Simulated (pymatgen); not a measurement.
# Replacing Sc by Al in ScB₁₂: what the powder lines tell

ScB₁₂ (space group Fm3̄m, No. 225), with a = 7.402 Å. Kinematic patterns for neutrons of 1.494 Å, with 40 % of the Sc atoms replaced at random by Al. Each pattern is scaled to its strongest line.

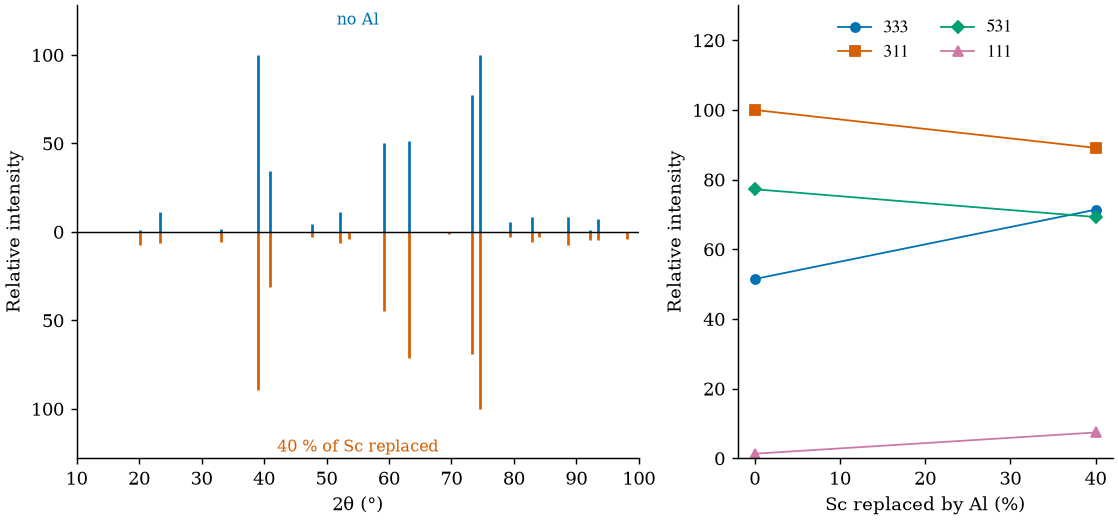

(333) at 63.25° changes most, from 51 % of the strongest line to 71 %. For neutrons Sc has a scattering length of 12.3 fm and Al one of 3.4 fm, so the site's average goes to 8.8 fm. The cell was kept fixed, so the lines stay where they are; in a real solid solution the lattice constants would change too and shift them.

Values given without a source come from calculations.

Run times and hardware (pymatgen, neutron powder pattern, ScB12): 2 runs, 2.2 to 2.3 s each, on 1 thread of Arm Neoverse N1, shared host.
